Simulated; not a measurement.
# Na2S: candidate structures, part 2 of 3

Which of 2 starting structures gives the lowest energy for Na2S? Each is relaxed alike.

DFT PBE, scalar-relativistic, plane waves, PAW. Earlier steps stand in the parts before.

**4. Relaxing cell and atoms (candidate A)**

File input.yaml:

```yaml
crystal:
  lattice:
    - [0.0, 3.2771030806, 3.2771030806]
    - [3.2771030806, 0.0, 3.2771030806]
    - [3.2771030806, 3.2771030806, 0.0]
  atoms:
    - { symbol: Na, position: [0.25, 0.25, 0.25] }
    - { symbol: Na, position: [0.75, 0.75, 0.75] }
    - { symbol: S, position: [0.0, 0.0, 0.0] }
basis:
  ecutwfc: 420
kpoints:
  mp_grid: { grid: [8, 8, 8] }
hamiltonian:
  xc: pbe
scf:
  occupations: { method: gaussian, width: 0.02 }
output:
  forces: true
  stress: true
  eigenvalues: true
relax:
  adjacent_minimum: "off"
  f_tol: 0.01
  max_steps: 80
  cell: { stress_tol: 0.05 }
```

The run is started by

```
$ dft run input.yaml --threads 1 --pin off --max-ram 2560MiB --backend cpu --events-out ev --progress --plain --runs-dir out
```

Standard output:

```text
Warning: RAYON_NUM_THREADS=1 ignored (pool sized by the plan → 1); use --threads N
Engine: dft, aarch64-unknown-linux-gnu
Pseudopotentials: kind: paw
Pseudopotential: Na, paw, valence charge 9, recommended cutoff 420 eV (normal), Na.paw
Pseudopotential: S, paw, valence charge 6, recommended cutoff 420 eV (normal), S.paw
Functional definition: PBE
  parameter kappa = 0.804
  parameter beta = 0.06672455060314922
  exchange = pbe_x(kappa = kappa, mu = beta*pi^2/3)
  correlation = pbe_c(beta = beta)
Crystal: 3 atoms, lattice volume = 70.388 Å³
Basis set: ecut = 420 eV, 1363 PW (Γ), exchange–correlation on 64×64×64 points (8 copies of the dense FFT grid, shifted against one another)
Bands: 16, of which v1, the nominal top of the filled ones, is band 12 counted from 1 (11 counted from 0)
Symmetry: 48 space group operations
Space group: Fm-3m (ITA 225), of the structure as read, at distance tolerance 4.1e-5 Å
k-points: 29 of 512
Non-local potential: Na, projectors of the file, l = 0: 3, l = 1: 2, l = 2: 1
Non-local potential: S, projectors of the file, l = 0: 2, l = 1: 2, l = 2: 2
PAW form: soft (Blöchl's): semilocal exchange-correlation on the pseudo side does not see the compensation charge
PAW one-centre angular grid: Na, 110 points (default); XC on 64 Gauss nodes
PAW one-centre angular grid: S, 110 points (default); XC on 64 Gauss nodes
Initial density: superposition of atomic densities (neutral atoms: chi_scale 0, normalization atom), corrected by the library's trained network
Initial wavefunctions: pseudopotential atomic-orbital guess
Functional: x = pbe(κ = 0.804, μ = 0.2195149727645171), c = pbe(β = 0.06672455060314922)
SCF iter   1: F=—  HF=-3878.143645 eV  |F-HF|=—  |Δ(HF+E_count)|=         —  Δρ=3.10e-4  dr2=8.85e-5  ethr=1.77e-3  ⟨swp⟩=5.9  Hψ=2246  notcnv=0
preconditioner: auto → none  [insulator: Δε(μ)=2.453 eV  Ē_g=9.530 eV  σ=0.020 eV  W_gap=1.00  n_scr=14 (ndim 8)  ℏωp=12.5 eV  f_vac=0.121  D(μ)=0.00/eV (n_scr^D=0)  ε∞_Penn≈2.7]
SCF iter   2: F=—  HF=-3878.142882 eV  |F-HF|=—  |Δ(HF+E_count)|=   7.63e-4  Δρ=6.26e-4  dr2=6.48e-4  ethr=3.69e-7  ⟨swp⟩=3.0  Hψ=1171  notcnv=0
SCF iter   3: F=—  HF=-3878.142781 eV  |F-HF|=—  |Δ(HF+E_count)|=   1.01e-4  Δρ=4.16e-4  dr2=2.94e-4  ethr=3.69e-7  ⟨swp⟩=2.0  Hψ=577  notcnv=0
SCF iter   4: F=—  HF=-3878.142718 eV  |F-HF|=—  |Δ(HF+E_count)|=   6.38e-5  Δρ=4.57e-5  dr2=9.22e-7  ethr=3.69e-7  ⟨swp⟩=3.0  Hψ=857  notcnv=0
SCF iter   5: F=—  HF=-3878.142722 eV  |F-HF|=—  |Δ(HF+E_count)|=   4.32e-6  Δρ=8.81e-5  dr2=1.15e-5  ethr=3.84e-9  ⟨swp⟩=3.5  Hψ=902  notcnv=0
SCF iter   6: F=—  HF=-3878.142719 eV  |F-HF|=—  |Δ(HF+E_count)|=   3.19e-6  Δρ=3.07e-5  dr2=1.34e-6  ethr=3.84e-9  ⟨swp⟩=2.2  Hψ=587  notcnv=0
SCF iter   7: F=—  HF=-3878.142718 eV  |F-HF|=—  |Δ(HF+E_count)|=   3.67e-7  Δρ=1.09e-5  dr2=1.74e-7  ethr=3.84e-9  ⟨swp⟩=2.0  Hψ=555  notcnv=0
SCF iter   8: F=-3878.142718 eV  HF=-3878.142718 eV  |F-HF|=4.67e-9  |Δ(HF+E_count)|=   5.15e-8  Δρ=2.01e-6  dr2=6.10e-9  ethr=4.17e-10  ⟨swp⟩=4.0  Hψ=1392  notcnv=0
SCF 1 converged in 8 iterations: F = -3878.142718 eV  dr2 = 6.10e-9
relax step   1: F+E_penalty+E_count = -3878.14271827 eV  Δ(F+E_penalty+E_count) = +0.000e0 eV  max|allowed force component| = 5.397e-18 eV/Å  Δτ_max = 0.0000 Å  P = +0.181 GPa  Ω = 70.388 Å³  (8 SCF iters, dr2 threshold 1.00e-7 eV, accepted)
Crystal: 3 atoms, lattice volume = 70.700 Å³
Basis set: ecut = 420 eV, 1411 PW (Γ), exchange–correlation on 64×64×64 points (8 copies of the dense FFT grid, shifted against one another)
Initial density: handed on by an earlier stage of this run
Initial wavefunctions: those handed on with the density
iter 1 solved again at ethr=3.97e-8 eV; its pass at ethr=3.10e-3 eV (dr2=9.53e-6 eV) is discarded
SCF iter   1: F=—  HF=-3878.143023 eV  |F-HF|=—  |Δ(HF+E_count)|=         —  Δρ=8.92e-5  dr2=7.39e-6  ethr=3.97e-8  ⟨swp⟩=2.0  Hψ=2690  notcnv=0
preconditioner: auto → none  [insulator: Δε(μ)=2.455 eV  Ē_g=9.528 eV  σ=0.020 eV  W_gap=1.00  n_scr=14 (ndim 8)  ℏωp=12.5 eV  f_vac=0.119  D(μ)=0.00/eV (n_scr^D=0)  ε∞_Penn≈2.7]
SCF iter   2: F=—  HF=-3878.142940 eV  |F-HF|=—  |Δ(HF+E_count)|=   8.33e-5  Δρ=3.83e-5  dr2=1.22e-6  ethr=3.08e-8  ⟨swp⟩=2.0  Hψ=754  notcnv=0
SCF iter   3: F=—  HF=-3878.142941 eV  |F-HF|=—  |Δ(HF+E_count)|=   1.14e-6  Δρ=1.27e-5  dr2=2.18e-7  ethr=5.07e-9  ⟨swp⟩=2.1  Hψ=539  notcnv=0
SCF iter   4: F=-3878.142941 eV  HF=-3878.142941 eV  |F-HF|=1.81e-8  |Δ(HF+E_count)|=   1.68e-7  Δρ=5.76e-6  dr2=3.10e-8  ethr=3.41e-10  ⟨swp⟩=5.0  Hψ=1893  notcnv=0
SCF 2 converged in 4 iterations: F = -3878.142941 eV  dr2 = 3.10e-8
relax step   2: F+E_penalty+E_count = -3878.14294110 eV  Δ(F+E_penalty+E_count) = -2.228e-4 eV  max|allowed force component| = 1.465e-17 eV/Å  Δτ_max = 0.0000 Å  P = +0.055 GPa  Ω = 70.700 Å³  energy of the carried Pulay correction = -6.293e-6 eV  (4 SCF iters, dr2 threshold 8.19e-8 eV, accepted)
Crystal: 3 atoms, lattice volume = 70.836 Å³
iter 1 solved again at ethr=7.45e-9 eV; its pass at ethr=3.10e-3 eV (dr2=1.79e-6 eV) is discarded
SCF iter   1: F=—  HF=-3878.143047 eV  |F-HF|=—  |Δ(HF+E_count)|=         —  Δρ=3.89e-5  dr2=1.37e-6  ethr=7.45e-9  ⟨swp⟩=2.0  Hψ=2690  notcnv=0
preconditioner: auto → none  [insulator: Δε(μ)=2.448 eV  Ē_g=9.519 eV  σ=0.020 eV  W_gap=1.00  n_scr=14 (ndim 8)  ℏωp=12.5 eV  f_vac=0.119  D(μ)=0.00/eV (n_scr^D=0)  ε∞_Penn≈2.7]
SCF iter   2: F=—  HF=-3878.142962 eV  |F-HF|=—  |Δ(HF+E_count)|=   8.52e-5  Δρ=1.74e-5  dr2=2.67e-7  ethr=5.71e-9  ⟨swp⟩=2.0  Hψ=812  notcnv=0
SCF iter   3: F=—  HF=-3878.142962 eV  |F-HF|=—  |Δ(HF+E_count)|=   2.82e-7  Δρ=5.28e-6  dr2=4.30e-8  ethr=1.11e-9  ⟨swp⟩=2.1  Hψ=568  notcnv=0
SCF iter   4: F=—  HF=-3878.142962 eV  |F-HF|=—  |Δ(HF+E_count)|=   2.95e-8  Δρ=2.84e-6  dr2=8.13e-9  ethr=1.79e-10  ⟨swp⟩=2.0  Hψ=580  notcnv=0
SCF iter   5: F=-3878.142962 eV  HF=-3878.142962 eV  |F-HF|=2.40e-10  |Δ(HF+E_count)|=  9.35e-10  Δρ=4.68e-7  dr2=1.01e-10  ethr=3.10e-11  ⟨swp⟩=4.0  Hψ=1392  notcnv=0
SCF 3 converged in 5 iterations: F = -3878.142962 eV  dr2 = 1.01e-10
relax step   3: F+E_penalty+E_count = -3878.14296186 eV  Δ(F+E_penalty+E_count) = -2.077e-5 eV  max|allowed force component| = 4.318e-17 eV/Å  Δτ_max = 0.0000 Å  P = +0.001 GPa  Ω = 70.836 Å³  energy of the carried Pulay correction = -9.020e-6 eV  (5 SCF iters, dr2 threshold 7.45e-9 eV, accepted)
Initial wavefunctions: pseudopotential atomic-orbital guess (no wavefunctions were taken with the density)
iter 1 solved again at ethr=2.96e-6 eV; its pass at ethr=3.10e-3 eV (dr2=7.10e-4 eV) is discarded
SCF iter   1: F=—  HF=-3878.141456 eV  |F-HF|=—  |Δ(HF+E_count)|=         —  Δρ=1.99e-4  dr2=1.36e-6  ethr=2.96e-6  ⟨swp⟩=2.2  Hψ=3343  notcnv=0
eigensolver tolerance schedule: the retry pair's looser diagonalisation over-reported the residual by 519.94 of it (diagonalisation noise at 0.99 of the residual, at the tolerance the schedule requests for it); recorded, not acted on — ethr = c·dr2/N_el stays at c = 1.0e-1
preconditioner: auto → none  [insulator: Δε(μ)=2.451 eV  Ē_g=9.521 eV  σ=0.020 eV  W_gap=1.00  n_scr=14 (ndim 8)  ℏωp=12.5 eV  f_vac=0.119  D(μ)=0.00/eV (n_scr^D=0)  ε∞_Penn≈2.7]
SCF iter   2: F=—  HF=-3878.142587 eV  |F-HF|=—  |Δ(HF+E_count)|=   1.13e-3  Δρ=1.01e-4  dr2=6.77e-7  ethr=5.68e-9  ⟨swp⟩=2.1  Hψ=781  notcnv=0
SCF iter   3: F=—  HF=-3878.142787 eV  |F-HF|=—  |Δ(HF+E_count)|=   2.00e-4  Δρ=6.91e-5  dr2=1.25e-7  ethr=2.82e-9  ⟨swp⟩=2.0  Hψ=580  notcnv=0
SCF iter   4: F=—  HF=-3878.142968 eV  |F-HF|=—  |Δ(HF+E_count)|=   1.81e-4  Δρ=8.74e-6  dr2=3.64e-9  ethr=5.22e-10  ⟨swp⟩=3.0  Hψ=804  notcnv=0
SCF iter   5: F=—  HF=-3878.142971 eV  |F-HF|=—  |Δ(HF+E_count)|=   2.81e-6  Δρ=9.23e-7  dr2=3.22e-10  ethr=1.52e-11  ⟨swp⟩=2.0  Hψ=812  notcnv=0
SCF iter   6: F=—  HF=-3878.142971 eV  |F-HF|=—  |Δ(HF+E_count)|=   4.22e-9  Δρ=2.03e-7  dr2=7.30e-11  ethr=1.34e-12  ⟨swp⟩=2.0  Hψ=773  notcnv=0
SCF iter   7: F=-3878.142971 eV  HF=-3878.142971 eV  |F-HF|=9.09e-13  |Δ(HF+E_count)|=  1.14e-10  Δρ=4.53e-8  dr2=3.96e-12  ethr=1.00e-12  ⟨swp⟩=5.9  Hψ=1785  notcnv=0
SCF 4 converged in 7 iterations: F = -3878.142971 eV  dr2 = 3.96e-12
relax step   4: F+E_penalty+E_count = -3878.14297073 eV  Δ(F+E_penalty+E_count) = -8.865e-6 eV  max|allowed force component| = 4.318e-17 eV/Å  Δτ_max = 0.0000 Å  P = +0.000 GPa  Ω = 70.836 Å³  stress off target by 3.18e-4 GPa  SCF on the basis re-selected at this cell (its energy is not comparable with the rows above)  (7 SCF iters)
basis re-selected at this cell: Δ(F+E_penalty+E_count) = -8.865e-6 eV, ΔP = -0.000 GPa vs the last step (what re-selecting the basis moved, of the pressure what is left beyond the Pulay correction that the steps carried, after the strain that the cell walked since its last selection, with what the two solves' SCF thresholds leave and, on support functions, any second-order correction that the steps lacked; it is no measure of the basis error at this ecutwfc). This SCF's stress stands 3.18e-4 GPa from its target on what of the cell is left free (relax.cell.stress_tol is 5.00e-2 GPa) and its largest allowed force component is 4.32e-17 eV/Å (relax.f_tol is 1.00e-2 eV/Å): within both
SCF converged after 7 iterations
Free energy (F): -3878.142971 eV
Harris-Foulkes:  -3878.142971 eV  (|F-HF|=9.09e-13)
Internal energy: -3878.142971 eV  (E = F + TS)
E sigma→0 (E₀):  -3878.142971 eV
Fermi energy:    3.182753 eV
--- Per-component energies (eV) ---
  E_band       = -444.986177
  E_kinetic    = 349.372030
  E_local      = -2830.175566  (includes V_loc(G=0)·N_el)
  E_nonlocal   = 258.658721
  E_hartree    = 1025.412583
  E_xc         = -176.368105
  E_vxc        = -189.290494  (∫ρ·V_xc dr)
  E_paw        = -1126.526684  (= ΣΔE_a)
  E_vpaw       = -84.376017  (= ΣTr[D̂ρ^β])
  E_aug_tail   = -0.000048  (compensation charges beyond the density's cutoff)
  E_ewald      = -1378.515901
  E_smearing   = -0.000000  (= −TS)
  E_closure    = -0.000000  (closes the sum)
  Σ components = -3878.142971   (vs F -3878.142971, Δ=0.00e0)
--- Forces (eV/Å), atoms counted from 1 ---
  atom   1  Na    -0.00000000     0.00000000     0.00000000
  atom   2  Na     0.00000000    -0.00000000    -0.00000000
  atom   3  S     -0.00000000     0.00000000     0.00000000
  max |Σ_I F_I| component: 1.04e-17 eV/Å
--- Stress (GPa, compression-positive) ---
        0.000318      -0.000000      -0.000000
       -0.000000       0.000318      -0.000000
       -0.000000      -0.000000       0.000318
  P = ⅓ Tr σ = 0.0003 GPa (0.003 kbar)
--- Band table (eV; the first three rows and the last of 29) ---
  k-point 0: bands = ["-48.3694", "-48.3583", "-20.3130", "-20.3130", "-20.3130", "-20.2616", "-20.2616", "-20.2616", "-8.1625", "1.9592", "1.9592", "1.9592", "4.4062", "9.6392", "9.6392", "9.6392"]
  k-point 1: bands = ["-48.3690", "-48.3587", "-20.3118", "-20.3112", "-20.3112", "-20.2646", "-20.2637", "-20.2637", "-8.1295", "1.5920", "1.9388", "1.9388", "4.8790", "9.4130", "9.7331", "9.7331"]
  k-point 2: bands = ["-48.3677", "-48.3599", "-20.3080", "-20.3059", "-20.3059", "-20.2724", "-20.2695", "-20.2695", "-8.0480", "0.9713", "1.8913", "1.8913", "5.7497", "8.9492", "9.5682", "9.5682"]
  k-point 28: bands = ["-48.3638", "-48.3638", "-20.3330", "-20.3282", "-20.2893", "-20.2893", "-20.2520", "-20.2513", "-7.8536", "0.9555", "0.9555", "1.3863", "6.7557", "9.1098", "9.1098", "9.1824"]
--- Relaxed structure (3 steps of the walk, 3 accepted, 1 SCFs on fresh bases) ---
  F+E_penalty+E_count = -3878.14297073 eV   max|allowed force component| = 4.318e-17 eV/Å   (the final SCF, on the basis selected at the relaxed cell)
  cell:  # Å, volume = 70.8360 Å³
    - [-8.407363854277723e-34, 3.284036009239015, 3.284036009239015]
    - [3.284036009239015, -1.3757504488818093e-33, 3.284036009239015]
    - [3.284036009239015, 3.284036009239015, -8.916901057567282e-34]
  atoms:
    - { symbol: Na, position: [0.24999999999999997, 0.24999999999999997, 0.24999999999999997] }
    - { symbol: Na, position: [0.7499999999999999, 0.7499999999999999, 0.7499999999999999] }
    - { symbol: S, position: [-1.4518869445237368e-34, 1.3070043400807496e-34, 8.315445255002428e-35] }
```

It took 7.9 s on 1 thread of Arm Neoverse V2, shared host; peak memory 0.32 GiB.

The steps of the relaxation:

| step | E - E(step 1) (eV/cell) | largest force component (eV/Å) | pressure (GPa) | volume (Å³) |
| --- | --- | --- | --- | --- |
| 1 | 0.0000 | 0.0000 | 0.18 | 70.39 |
| 2 | -0.0002 | 0.0000 | 0.05 | 70.70 |
| 3 | -0.0002 | 0.0000 | 0.00 | 70.84 |
| 4 | -0.0003 | 0.0000 | 0.00 | 70.84 |

Step 1 is the start. Step 4 repeats the geometry before it on a plane-wave basis chosen anew for that cell, so its energy need not be comparable with the rows above.

Lengths and angles in the start's conventional setting:

|  | before | after | change |
| --- | --- | --- | --- |
| a (Å) | 6.554 | 6.568 | +0.2 % |
| b (Å) | 6.554 | 6.568 | +0.2 % |
| c (Å) | 6.554 | 6.568 | +0.2 % |
| volume (Å³/atom) | 23.46 | 23.61 | +0.6 % |
| shortest distance (Å) | 2.838 | 2.844 | +0.2 % |
| space group (0.01 Å) | Fm-3m | Fm-3m | same |

Forces and stress were held to the start's 48 operations: a distortion of lower symmetry was not tested.

**5. Changing settings: pseudopotentials.kind nc, pseudopotentials.accuracy standard, ecutwfc left out**

File input.yaml:

```yaml
crystal:
  lattice:
    - [0.0, 3.2840360092, 3.2840360092]
    - [3.2840360092, 0.0, 3.2840360092]
    - [3.2840360092, 3.2840360092, 0.0]
  atoms:
    - { symbol: Na, position: [0.25, 0.25, 0.25] }
    - { symbol: Na, position: [0.75, 0.75, 0.75] }
    - { symbol: S, position: [0.0, 0.0, 0.0] }
kpoints:
  mp_grid: { grid: [8, 8, 8] }
hamiltonian:
  xc: pbe
  pseudopotentials: { kind: nc, accuracy: standard }
scf:
  occupations: { method: gaussian, width: 0.02 }
output:
  forces: true
  eigenvalues: true
  stress: true
```

The run is started by

```
$ dft run input.yaml --threads 1 --pin off --max-ram 2560MiB --backend cpu --events-out ev --progress --plain --runs-dir out
```

Standard output, cut to the lines that bear on the results:

```text
Warning: RAYON_NUM_THREADS=1 ignored (pool sized by the plan → 1); use --threads N
[...]
Pseudopotentials: kind: nc
Pseudopotential: Na, nc, valence charge 9, recommended cutoff 1197.300995 eV (normal), Na.nc.paw (PseudoDojo's, or run here from an input of PseudoDojo's; its table is named by hamiltonian.pseudopotentials.accuracy)
[...]
  atom   3  S     -0.00000000    -0.00000000    -0.00000000
[...]
--- Stress (GPa, compression-positive) ---
        0.033903       0.000000       0.000000
        0.000000       0.033903       0.000000
        0.000000      -0.000000       0.033903
  P = ⅓ Tr σ = 0.0339 GPa (0.339 kbar)
--- Band table (eV; the first three rows and the last of 29) ---
  k-point 0: bands = ["-48.4375", "-48.4264", "-20.3969", "-20.3969", "-20.3969", "-20.3456", "-20.3456", "-20.3456", "-8.2198", "1.9043", "1.9043", "1.9043", "4.3481", "9.5894", "9.5894", "9.5894"]
[...]
```

Wall time 6.5 s (1 thread of Arm Neoverse V2, shared host); peak memory 0.44 GiB.

| run | ending | energy change | pressure (GPa) | gap (eV) | force (eV/Å) | cycles | time |
| --- | --- | --- | --- | --- | --- | --- | --- |
| step 4 | converged | - | 0.0 | 2.45 | 0.00 | - | 7.9 s |
| variant | converged | not comparable | 0.0 | 2.44 | 0.00 | 7 | 6.5 s |

A change of potentials puts the total energy on another scale; pressure, gap, moments and forces, where computed, barely move.

**6. Candidate B: anti-cadmium chloride type (R-3m, No. 166)**

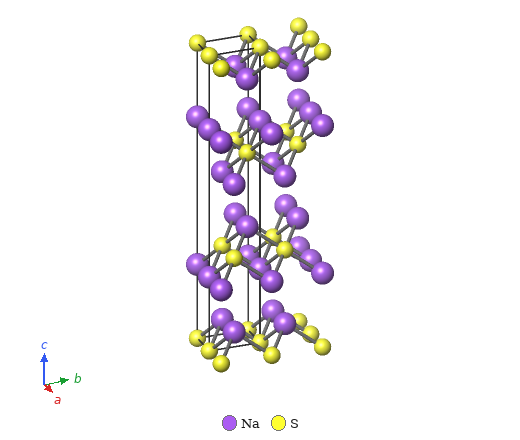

The start of candidate B, seen slightly off an axis (sodium purple, sulfur yellow); 2×2×1 cells, with atoms on the faces drawn twice.

```xyz
3
Lattice="1.8829 1.0871 5.6870 -1.8829 1.0871 5.6870 0.0000 -2.1742 5.6870" Properties=species:S:1:pos:R:3 pbc="T T T"
Na    0.0000    0.0000   12.7957
Na    0.0000    0.0000    4.2652
S     0.0000    0.0000    0.0000
```

**7. Quick check of gap, pressure and forces (candidate B)**

File input.yaml:

```yaml
crystal:
  lattice:
    - [1.8829390867, 1.0871153885, 5.6869577217]
    - [-1.8829390867, 1.0871153885, 5.6869577217]
    - [0.0, -2.1742307771, 5.6869577217]
  atoms:
    - { symbol: Na, position: [0.75, 0.75, 0.75] }
    - { symbol: Na, position: [0.25, 0.25, 0.25] }
    - { symbol: S, position: [0.0, 0.0, 0.0] }
basis:
  ecutwfc: 420
kpoints:
  mp_grid: { grid: [6, 6, 6] }
hamiltonian:
  xc: pbe
scf:
  occupations: { method: gaussian, width: 0.1 }
  lower_state_search: "off"
output:
  forces: true
  stress: true
  eigenvalues: true
```

The run is started by

```
$ dft run input.yaml --threads 1 --pin off --max-ram 2560MiB --backend cpu --events-out ev --progress --plain --runs-dir out
```

Standard output, cut to the lines that bear on the results:

```text
[...]
SCF converged after 6 iterations
Free energy (F): -3876.710473 eV
[...]
E sigma→0 (E₀):  -3876.707133 eV
Entropy (-TS):   -0.006680 eV (-2.227 meV/atom)
Fermi energy:    3.539388 eV
[...]
--- Forces (eV/Å), atoms counted from 1 ---
  atom   1  Na    -0.00000000     0.00000000    -0.26840657
  atom   2  Na     0.00000000    -0.00000000     0.26840657
  atom   3  S     -0.00000000     0.00000000     0.00000000
[...]
--- Stress (GPa, compression-positive) ---
       10.339483       0.000000      -0.000000
        0.000000      10.339483       0.000000
       -0.000000       0.000000      -1.640968
  P = ⅓ Tr σ = 6.3460 GPa (63.460 kbar)
--- Band table (eV; the first three rows and the last of 32) ---
  k-point 0: bands = ["-47.9804", "-47.9765", "-19.9655", "-19.8989", "-19.8880", "-19.8880", "-19.8788", "-19.8788", "-7.8793", "1.0952", "2.6662", "3.5824", "3.5824", "9.7286", "11.0616", "12.7479"]
[...]
```

It took 1.8 s on 1 thread of Arm Neoverse V2, shared host; peak memory 0.31 GiB.

The probe gives pressure 6.3 GPa, largest force 0.27 eV/Å, gap on this mesh none (metal). With stress or forces this large, a rough relaxation on a coarse mesh goes ahead of the careful one.

[end of part 2 of 3]
